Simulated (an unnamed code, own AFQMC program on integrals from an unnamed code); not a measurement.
# WO (singlet): AFQMC on the coupled-cluster ladder at distance W1–O2 = 1.645 Å, def2-SVP

Aim: compute WO (singlet) with auxiliary-field quantum Monte Carlo on the same integrals as coupled cluster, and set the energies side by side.

Computed with the unnamed code, Gaussian basis, and an in-house AFQMC program on its integrals; all values are calculated. Level: def2-SVP, frozen cores.

The runs, in order: PBE (unrestricted); r2SCAN (unrestricted); PBE0 (unrestricted); B3LYP (unrestricted); wB97M-V (unrestricted); B2PLYP (unrestricted); CCSD(T) on RHF; CCSDT(Q) on RHF; Free-projection AFQMC, CISD trial on RHF; Free-projection AFQMC, CISD trial on RHF; Phaseless AFQMC, single-determinant trial on RHF; UHF; CCSD(T) on UHF; CCSDT(Q) on UHF; Phaseless AFQMC, CISD trial on UHF; Phaseless AFQMC, single-determinant trial on UHF; Free-projection AFQMC, CISD trial on UHF; Phaseless AFQMC, first-order trial on UHF.

14 further runs of the same task are left out: 3 for a known fault of the program, 11 that didn't finish. Runs told in other sessions of the task aren't counted.

**1. The geometry**

The geometry derives from a PBE0/def2-TZVP stationary point (not a proven minimum). One bond is set to the value named and the two fragments are kept rigid. No spin-orbit coupling is included. Elements past krypton take def2 core potentials.

2 atoms, charge 0, spin multiplicity 1.

Atoms are counted from 1 here; the program's logs count them from 0.

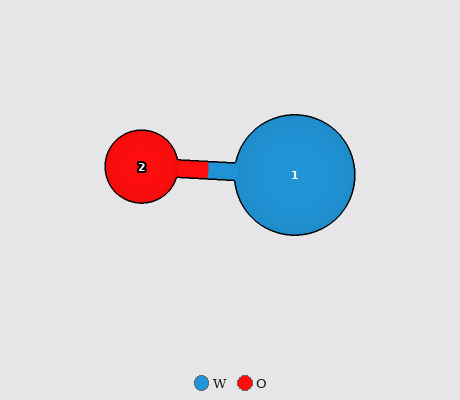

The structure; tungsten blue, oxygen red; atoms are numbered from 1 in the order of the file.

**2. PBE (unrestricted)**

in.yaml

```yaml
crystal:
  periodic: [false, false, false]
  atoms:
    - {symbol: W, position_ang: [0.000000, 0.000000, 0.000000]}
    - {symbol: O, position_ang: [0.000000, 0.000000, 1.645402]}
basis:
  gaussian: {orbitals: def2-SVP}
magnetization: {spin_polarized: true, initial_magnetization: 0}
hamiltonian: {xc: {name: PBE}}
output: {orbitals: {seedname: orbitals}}
```

The run is started by

```console
> dft run in.yaml --threads 1 --pin off --events-out ev --progress --plain --max-ram 1382MiB
```

The log of the run:

```text
Functional definition: PBE
  name "PBE"
  cite "Perdew, Burke & Ernzerhof, Phys. Rev. Lett. 77, 3865 (1996) doi:10.1103/PhysRevLett.77.3865"
  parent pbe
  parameter kappa = 0.804
  parameter beta = 0.06672455060314922
  exchange = pbe_x(kappa = kappa, mu = beta*pi^2/3)
  correlation = pbe_c(beta = beta)
450 factors; their error is unknown
mean field evaluation 1: about -3860.0323 eV, gradient 4.4e1 eV
mean field evaluation 2: about -3648.5867 eV, gradient 1.8e2 eV
mean field evaluation 4: about -3866.6155 eV, gradient 1.1e1 eV
mean field evaluation 8: about -3867.2967 eV, gradient 9.2e-2 eV
mean field evaluation 16: about -3867.5346 eV, gradient 9.4e-1 eV
mean field evaluation 32: about -3867.2525 eV, gradient 4.2e-4 eV
mean field evaluation 64: about -3867.3164 eV, gradient 4.9e-1 eV
mean field evaluation 96: about -3867.2525 eV, gradient 2.8e-2 eV
mean field evaluation 128: about -3866.3880 eV, gradient 3.2e-1 eV
mean field -3867.90223515 eV, -142.1427853836 hartree, gradient 2.6e-5 eV, S^2 1.000382; 11 other end points of the search recorded, 0 dependent functions left out
reference -3867.90226935 eV, -142.1427866403 hartree; 11, 11 occupied and 35, 35 virtual orbitals, 450 factors
Total energy: -3867.90226935 eV, -142.1427866403 hartree
```

It took 8.5 s on 1 thread of AMD EPYC 7R13 (Zen 3), shared host.

From the report: ⟨S²⟩ of the determinant 1.000 (pure singlet: 0.00). The determinant of PBE (⟨S²⟩ 1.00) is far from a pure spin state, so its energy mixes those of several spin states; that is harmless only where they are near-degenerate.

**3. r2SCAN (unrestricted)**

in.yaml, as its differences from that of step 2:

```diff
@@ -8,3 +8,2 @@
 magnetization: {spin_polarized: true, initial_magnetization: 0}
-hamiltonian: {xc: {name: PBE}}
-output: {orbitals: {seedname: orbitals}}
+hamiltonian: {xc: {name: r2SCAN}}
```

Launched as before.

The log of the run, cut to the lines that bear on the results:

```text
Functional definition: r2SCAN
  name "r2SCAN"
  cite "Furness, Kaplan, Ning, Perdew & Sun, J. Phys. Chem. Lett. 11, 8208 (2020) doi:10.1021/acs.jpclett.0c02405"
  cite "Furness, Kaplan, Ning, Perdew & Sun, J. Phys. Chem. Lett. 11, 9248 (2020) doi:10.1021/acs.jpclett.0c03077"
  parent r2scan
[...]
450 factors; their error is unknown
[...]
mean field -3868.66417738 eV, -142.1707862439 hartree, gradient 1.0e-5 eV, S^2 1.001253; 12 other end points of the search recorded, 0 dependent functions left out
reference -3868.66419697 eV, -142.1707869637 hartree; 11, 11 occupied and 35, 35 virtual orbitals, 450 factors
Total energy: -3868.66419697 eV, -142.1707869637 hartree
```

Run time: 20 s. Hardware: 1 thread of AMD EPYC 7R13 (Zen 3), shared host.

From the report: ⟨S²⟩ of the determinant 1.001 (pure singlet: 0.00). The determinant of r2SCAN (⟨S²⟩ 1.00) is far from a pure spin state, so its energy mixes those of several spin states; that is harmless only where they are near-degenerate.

**4. PBE0 (unrestricted)**

in.yaml, as its differences from that of step 3:

```diff
@@ -8,2 +8,3 @@
 magnetization: {spin_polarized: true, initial_magnetization: 0}
-hamiltonian: {xc: {name: r2SCAN}}
+hamiltonian: {xc: {name: PBE0}}
+output: {orbitals: {seedname: orbitals}}
```

The command is unchanged.

The log of the run, cut to the lines that bear on the results:

```text
Functional definition: PBE0
  name "PBE0"
  cite "Adamo & Barone, J. Chem. Phys. 110, 6158 (1999) doi:10.1063/1.478522"
  cite "Perdew, Burke & Ernzerhof, Phys. Rev. Lett. 77, 3865 (1996) doi:10.1103/PhysRevLett.77.3865"
  parent pbe
[...]
443 factors; integrals over basis functions are off by at most 9.3e-4 eV
[...]
mean field -3866.06997450 eV, -142.0754510466 hartree, gradient 6.3e-6 eV, S^2 1.000848; 7 other end points of the search recorded, 0 dependent functions left out
reference -3866.07000074 eV, -142.0754520109 hartree; 11, 11 occupied and 35, 35 virtual orbitals, 443 factors
Total energy: -3866.07000074 eV, -142.0754520109 hartree
```

Wall time 4.2 s (1 thread of AMD EPYC 7R13 (Zen 3), shared host).

From the report: ⟨S²⟩ of the determinant 1.001 (pure singlet: 0.00). The determinant of PBE0 (⟨S²⟩ 1.00) is far from a pure spin state, so its energy mixes those of several spin states; that is harmless only where they are near-degenerate.

**5. B3LYP (unrestricted)**

in.yaml, as its differences from that of step 4:

```diff
@@ -8,3 +8,2 @@
 magnetization: {spin_polarized: true, initial_magnetization: 0}
-hamiltonian: {xc: {name: PBE0}}
-output: {orbitals: {seedname: orbitals}}
+hamiltonian: {xc: {name: B3LYP}}
```

Launched as before.

The log of the run, cut to the lines that bear on the results:

```text
Functional definition: B3LYP
  name "B3LYP"
  cite "Stephens, Devlin, Chabalowski & Frisch, J. Phys. Chem. 98, 11623 (1994) doi:10.1021/j100096a001"
  cite "Becke, Phys. Rev. A 38, 3098 (1988) doi:10.1103/PhysRevA.38.3098"
  cite "Lee, Yang & Parr, Phys. Rev. B 37, 785 (1988) doi:10.1103/PhysRevB.37.785"
  cite "Vosko, Wilk & Nusair, Can. J. Phys. 58, 1200 (1980) doi:10.1139/p80-159"
[...]
443 factors; integrals over basis functions are off by at most 9.3e-4 eV
[...]
mean field -3869.41671161 eV, -142.1984413670 hartree, gradient 4.2e-5 eV, S^2 1.000642; 7 other end points of the search recorded, 0 dependent functions left out
reference -3869.41689001 eV, -142.1984479228 hartree; 11, 11 occupied and 35, 35 virtual orbitals, 443 factors
Total energy: -3869.41689001 eV, -142.1984479228 hartree
```

It took 4.1 s on 1 thread of AMD EPYC 7R13 (Zen 3), shared host.

From the report: ⟨S²⟩ of the determinant 1.001 (pure singlet: 0.00). The determinant of B3LYP (⟨S²⟩ 1.00) is far from a pure spin state, so its energy mixes those of several spin states; that is harmless only where they are near-degenerate.

**6. wB97M-V (unrestricted)**

in.yaml, as its differences from that of step 5:

```diff
@@ -8,2 +8,3 @@
 magnetization: {spin_polarized: true, initial_magnetization: 0}
-hamiltonian: {xc: {name: B3LYP}}
+hamiltonian: {xc: {name: wB97M-V}}
+output: {orbitals: {seedname: orbitals}}
```

Same command.

The log of the run, cut to the lines that bear on the results:

```text
Functional definition: wB97M-V
  name "wB97M-V"
  cite "Mardirossian & Head-Gordon, J. Chem. Phys. 144, 214110 (2016) doi:10.1063/1.4952647"
  cite "Becke, J. Chem. Phys. 107, 8554 (1997) doi:10.1063/1.475007"
  cite "Vydrov & Van Voorhis, J. Chem. Phys. 133, 244103 (2010) doi:10.1063/1.3521275"
  # Of w^i u^j: cxij and so on, Table III.
[...]
  gx(w, u) = 1 - cx + cx01*u + cx10*w
  gss(w, u) = css00 + css04*u^4 + css10*w + css20*w^2 + css43*w^4*u^3
  gos(w, u) = cos00 + cos10*w + (cos20 + cos21*u)*w^2 + (cos60 + cos61*u)*w^6
[...]
      + integral(e_c_pw_mod_opposite_spin*gos(b97_w_opposite, b97_u_opposite)) + vv10(b, c)
443 factors; integrals over basis functions are off by at most 9.3e-4 eV
97 factors; integrals over basis functions are off by at most 8.9e-4 eV
[...]
mean field -3865.38029892 eV, -142.0501059364 hartree, gradient 2.7e-5 eV, S^2 1.000590; 9 other end points of the search recorded, 0 dependent functions left out
reference -3865.38034002 eV, -142.0501074468 hartree; 11, 11 occupied and 35, 35 virtual orbitals, 443 factors
Total energy: -3865.38034002 eV, -142.0501074468 hartree
```

Run time: 16 s. Hardware: 1 thread of AMD EPYC 7R13 (Zen 3), shared host; peak memory 0.25 GiB.

From the report: ⟨S²⟩ of the determinant 1.001 (pure singlet: 0.00). The determinant of wB97M-V (⟨S²⟩ 1.00) is far from a pure spin state, so its energy mixes those of several spin states; that is harmless only where they are near-degenerate.

**7. B2PLYP (unrestricted)**

in.yaml, as its differences from that of step 6:

```diff
@@ -8,3 +8,3 @@
 magnetization: {spin_polarized: true, initial_magnetization: 0}
-hamiltonian: {xc: {name: wB97M-V}}
-output: {orbitals: {seedname: orbitals}}
+hamiltonian: {xc: {name: B2PLYP}}
+correlation: {electrons: outside_noble_gas}
```

The command is unchanged.

The log of the run, cut to the lines that bear on the results:

```text
Functional definition: B2PLYP
  name "B2PLYP"
  cite "Grimme, J. Chem. Phys. 124, 034108 (2006) doi:10.1063/1.2148954"
  cite "Becke, Phys. Rev. A 38, 3098 (1988) doi:10.1103/PhysRevA.38.3098"
  cite "Lee, Yang & Parr, Phys. Rev. B 37, 785 (1988) doi:10.1103/PhysRevB.37.785"
[...]
443 factors; integrals over basis functions are off by at most 9.3e-4 eV
[...]
mean field -3858.27913944 eV, -141.7891431390 hartree, gradient 2.1e-6 eV, S^2 1.001546; 10 other end points of the search recorded, 0 dependent functions left out
5 core orbitals not correlated: weight in the atoms' cores, before any rotation towards them, 0.979 or more for the frozen orbitals, at most 0.016 for the correlated occupied ones
reference -3858.27925219 eV, -141.7891472825 hartree; 6, 6 occupied and 35, 35 virtual orbitals, 443 factors
second order -12.60555232 eV of doubles, -0.00000000 eV of singles
Total energy: -3861.68275132 eV, -141.9142235685 hartree
```

Run time: 6.5 s. Hardware: 1 thread of AMD EPYC 7R13 (Zen 3), shared host.

From the report: ⟨S²⟩ of the determinant 1.002 (pure singlet: 0.00). The determinant of B2PLYP (⟨S²⟩ 1.00) is far from a pure spin state, so its energy mixes those of several spin states; that is harmless only where they are near-degenerate.

**8. CCSD(T) on RHF**

in.yaml

```yaml
crystal:
  periodic: [false, false, false]
  atoms:
    - {symbol: W, position_ang: [0.000000, 0.000000, 0.000000]}
    - {symbol: O, position_ang: [0.000000, 0.000000, 1.645402]}
basis:
  gaussian: {orbitals: def2-SVP}
magnetization: {spin_polarized: false}
correlation: {method: ccsd_t, electrons: outside_noble_gas, hamiltonian_folder: ham}
```

The command is unchanged.

The log of the run, cut to the lines that bear on the results:

```text
Functional definition: HF
  name "HF"
  cite "Fock, Z. Phys. 61, 126 (1930) doi:10.1007/BF01340294"
  parent pbe
[...]
443 factors; integrals over basis functions are off by at most 9.3e-4 eV
[...]
mean field -3839.05794010 eV, -141.0827770918 hartree, gradient 2.2e-6 eV, S^2 0.000000; 6 other end points of the search recorded, 0 dependent functions left out; unrestricted orbitals would lower it
[...]
determinant -3839.05794010 eV, -141.0827770918 hartree, with singles and doubles -3848.27549208 eV, -141.4215158793 hartree
determinant -3835.92384077 eV, -140.9676010659 hartree, with singles and doubles -3845.20032727 eV, -141.3085056569 hartree
determinant -3834.91351725 eV, -140.9304723613 hartree, with singles and doubles -3844.10106221 eV, -141.2681084111 hartree
determinant -3829.20432735 eV, -140.7206635023 hartree, with singles and doubles -3837.80743668 eV, -141.0368219386 hartree
5 core orbitals not correlated: weight in the atoms' cores, before any rotation towards them, 0.972 or more for the frozen orbitals, at most 0.022 for the correlated occupied ones
reference -3839.05794010 eV, -141.0827770918 hartree; 6, 6 occupied and 35, 35 virtual orbitals, 443 factors
second order -9.63638534 eV of doubles, -0.00000000 eV of singles
cycle   1  -9.22382150 eV  change   -6.3e-3 eV  update   3.6e-3
[...]
cycle  12  -9.22635898 eV  change    3.4e-6 eV  update   5.5e-6
perturbative correction -0.56869009 eV, -0.0208989754 hartree
Total energy: -3848.85298917 eV, -141.4427385057 hartree
```

Wall time 1.4 s (1 thread of AMD EPYC 7R13 (Zen 3), shared host).

From the report: correlation -9.7950 eV; T1 0.035; largest double amplitude 0.11.

This run also writes the integrals to the folder ham.

**9. CCSDT(Q) on RHF**

in.yaml, as its differences from that of step 8:

```diff
@@ -8,2 +8,2 @@
 magnetization: {spin_polarized: false}
-correlation: {method: ccsd_t, electrons: outside_noble_gas, hamiltonian_folder: ham}
+correlation: {method: ccsdt_q, electrons: outside_noble_gas}
```

The command is unchanged.

The log of the run, cut to the lines that bear on the results:

```text
Functional definition: HF
  name "HF"
  cite "Fock, Z. Phys. 61, 126 (1930) doi:10.1007/BF01340294"
  parent pbe
[...]
814 factors; integrals over basis functions are off by at most 1.1e-7 eV
[...]
mean field -3839.05808509 eV, -141.0827824200 hartree, gradient 2.5e-6 eV, S^2 0.000000; 6 other end points of the search recorded, 0 dependent functions left out; unrestricted orbitals would lower it
determinant -3839.05808509 eV, -141.0827824200 hartree, with singles and doubles -3848.27565006 eV, -141.4215216849 hartree
determinant -3835.92400218 eV, -140.9676069976 hartree, with singles and doubles -3845.20048026 eV, -141.3085112790 hartree
determinant -3834.91366222 eV, -140.9304776887 hartree, with singles and doubles -3844.10121837 eV, -141.2681141498 hartree
determinant -3829.20449903 eV, -140.7206698112 hartree, with singles and doubles -3837.80762595 eV, -141.0368288944 hartree
5 core orbitals not correlated: weight in the atoms' cores, before any rotation towards them, 0.972 or more for the frozen orbitals, at most 0.022 for the correlated occupied ones
reference -3839.05808509 eV, -141.0827824200 hartree; 6, 6 occupied and 35, 35 virtual orbitals, 814 factors
second order -9.63643757 eV of doubles, -0.00000000 eV of singles
cycle   1  -8.28617423 eV  change     1.4e0 eV  update   2.4e-1
[...]
cycle   7  -9.80980050 eV  change   -6.5e-8 eV  update   1.2e-6
perturbative correction -0.04045326 eV, -0.0014866297 hartree
Total energy: -3848.90833884 eV, -141.4447725687 hartree
```

Run time: 18 s. Hardware: 1 thread of AMD EPYC 7R13 (Zen 3), shared host; peak memory 0.37 GiB.

From the report: correlation -9.8503 eV; T1 0.034; largest double amplitude 0.15.

**10. Free-projection AFQMC, CISD trial on RHF**

It reads the integrals that the CCSD(T) run on this determinant wrote.

The run is started by

```console
> afqmc ham --method free --trial cisd --walkers 60 --time-step 0.03 --max-blocks 80 --target-error 0.00042 --factor-cut 1e-05 --seed 3204 --times 0,0.21,0.42,0.81,1.2,1.8,2.4,3 --taylor-order 8
```

The log of the run:

```text
orbitals 41  electrons 6 6  factors 333 of 443
reference energy -141.08277709 Eh
CCSD correlation -0.33906233 Eh in 19 cycles, weight of the determinant in the CISD state 0.8315
repeat  energy at the last time / Eh  error
    10  -141.453104  0.009416
    20  -141.454786  0.007297
    30  -141.457586  0.005773
    40  -141.454535  0.004576
    50  -141.453316  0.003905
    60  -141.450957  0.003688
    70  -141.450331  0.003220
    80  -141.449292  0.002917
time / (1/Eh)  energy / Eh  error  mean overlap
  0.00  -141.421855  0.001113  1.2017
  0.21  -141.432061  0.001042  1.1985
  0.42  -141.435484  0.000973  1.2029
  0.81  -141.439344  0.001024  1.1933
  1.20  -141.441666  0.001243  1.1907
  1.80  -141.441324  0.001353  1.2085
  2.40  -141.445503  0.002294  1.2347
  3.00  -141.449292  0.002917  1.2234
energy -141.449292 +/- 0.002917 Eh
```

Energy -3849.0313 ± 0.0794 eV. The run doesn't count as converged. Caveats: remainder of the start not in the error; start not forgotten; error above the target.

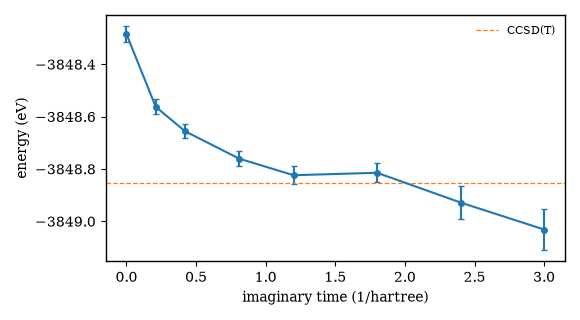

Energy against projection time, with error bars.

**11. Free-projection AFQMC, CISD trial on RHF (settings varied)**

It reads the integrals that the CCSD(T) run on this determinant wrote.

The run is started by

```console
> afqmc ham --method free --trial cisd --walkers 20 --time-step 0.08 --max-blocks 120 --target-error 0.00084 --factor-cut 1e-05 --seed 7816 --times 0.0,0.48,0.96,2.0,3.04,4.0 --taylor-order 6
```

The log of the run:

```text
orbitals 41  electrons 6 6  factors 333 of 443
reference energy -141.08277709 Eh
CCSD correlation -0.33906233 Eh in 19 cycles, weight of the determinant in the CISD state 0.8315
repeat  energy at the last time / Eh  error
    10  -141.438689  0.018547
    20  -141.427087  0.010573
    30  -141.431309  0.008435
    40  -141.440212  0.009119
    50  -141.436886  0.007756
    60  -141.438072  0.007192
    70  -141.439704  0.006570
    80  -141.439967  0.005984
    90  -141.443618  0.005904
   100  -141.444329  0.005606
   110  -141.444318  0.005105
   120  -141.442626  0.004788
time / (1/Eh)  energy / Eh  error  mean overlap
  0.00  -141.422096  0.001632  1.2006
  0.48  -141.434710  0.001341  1.2295
  0.96  -141.439066  0.001398  1.2505
  2.00  -141.439662  0.002635  1.2828
  3.04  -141.443403  0.003734  1.3925
  4.00  -141.442626  0.004788  1.3537
energy -141.442626 +/- 0.004788 Eh
```

Energy -3848.8499 ± 0.1303 eV. The run doesn't count as converged. Caveats: remainder of the start not in the error; error above the target.

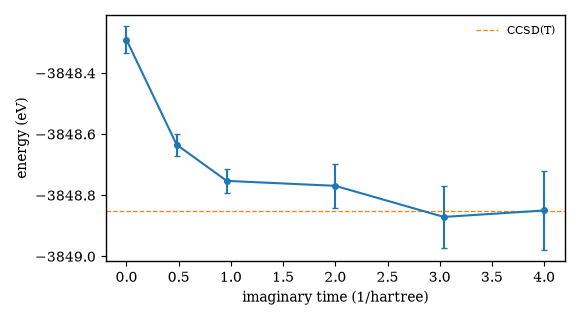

Energy against projection time, with error bars.

**12. Phaseless AFQMC, single-determinant trial on RHF (settings varied)**

It reads the integrals that the CCSD(T) run on this determinant wrote.

The run is started by

```console
> afqmc ham --method phaseless --trial hf --walkers 10 --populations 1 --least-time 40 --time-step 0.005 --steps-per-block 10 --equilibration-blocks 0 --max-blocks 30 --target-error 0.00084 --factor-cut 1e-05 --seed 4917 --release-times 0.2,0.4 --release-step 0.1 --release-every 8 --taylor-order 6
```

The log of the run:

```text
orbitals 41  electrons 6 6  factors 333 of 443
reference energy -141.08277709 Eh
CCSD correlation -0.33906233 Eh in 19 cycles, weight of the determinant in the CISD state 0.8315
energy of the start -141.082777 Eh
 block  time / (1/Eh)  mean weight  energy / Eh
     1     0.050  1.0123  -141.121721
     2     0.100  1.0000  -141.167106
     3     0.150  1.0027  -141.215935
     4     0.200  1.0102  -141.282545
     5     0.250  1.0024  -141.316567
     6     0.300  1.0053  -141.230394
     7     0.350  1.0022  -141.263109
     8     0.400  0.9920  -141.276842
     9     0.450  0.9944  -141.280816
    10     0.500  0.9912  -141.269112
    11     0.550  1.0096  -141.272346
    12     0.600  0.9986  -141.261130
    13     0.650  0.9987  -141.255644
    14     0.700  1.0035  -141.299845
    15     0.750  1.0052  -141.320323
    16     0.800  0.9981  -141.324728
    17     0.850  1.0014  -141.321713
    18     0.900  1.0017  -141.338799
    19     0.950  1.0016  -141.389721
    20     1.000  0.9949  -141.348606
    21     1.050  0.9996  -141.330631
    22     1.100  1.0070  -141.340291
    23     1.150  1.0047  -141.352630
    24     1.200  0.9959  -141.362227
    25     1.250  0.9968  -141.340810
    26     1.300  1.0059  -141.358764
    27     1.350  0.9957  -141.277948
    28     1.400  1.0036  -141.236155
    29     1.450  0.9993  -141.268099
    30     1.500  1.0025  -141.305751
blocks merged  error / Eh  count
     1  0.010755  30
     2  0.014607  15
energy -141.290949 +/- 0.010755 Eh
```

Energy -3844.7226 ± 0.2927 eV. The run doesn't count as converged. Caveats: constraint bias not in the error; error not settled; halves of the run differ; error above the target.

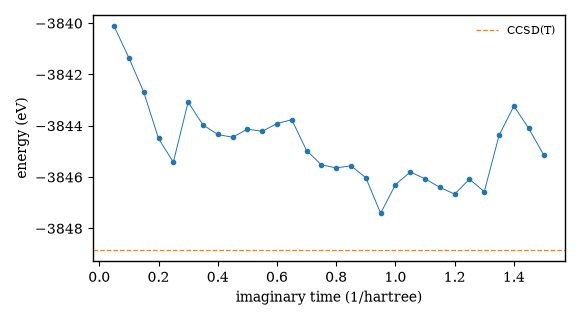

Block energies along the walk.

**13. UHF**

in.yaml

```yaml
crystal:
  periodic: [false, false, false]
  atoms:
    - {symbol: W, position_ang: [0.000000, 0.000000, 0.000000]}
    - {symbol: O, position_ang: [0.000000, 0.000000, 1.645402]}
basis:
  gaussian: {orbitals: def2-SVP}
magnetization: {spin_polarized: true, initial_magnetization: 0}
hamiltonian: {xc: hf}
output: {orbitals: {seedname: orbitals}}
```

The run is started by

```console
> dft run in.yaml --threads 1 --pin off --events-out ev --progress --plain --max-ram 1382MiB
```

The log of the run, cut to the lines that bear on the results:

```text
Functional definition: HF
  name "HF"
  cite "Fock, Z. Phys. 61, 126 (1930) doi:10.1007/BF01340294"
  parent pbe
[...]
443 factors; integrals over basis functions are off by at most 9.3e-4 eV
[...]
mean field -3839.81132254 eV, -141.1104633857 hartree, gradient 4.5e-6 eV, S^2 1.003466; 7 other end points of the search recorded, 0 dependent functions left out
reference -3839.81132254 eV, -141.1104633857 hartree; 11, 11 occupied and 35, 35 virtual orbitals, 443 factors
Total energy: -3839.81132254 eV, -141.1104633857 hartree
```

Run time: 1.2 s. Hardware: 1 thread of AMD EPYC 7R13 (Zen 3), shared host.

From the report: ⟨S²⟩ of the determinant 1.003 (pure singlet: 0.00). The determinant of HF (⟨S²⟩ 1.00) is far from a pure spin state, so its energy mixes those of several spin states; that is harmless only where they are near-degenerate.

(Part 1 of 2 ends here.)
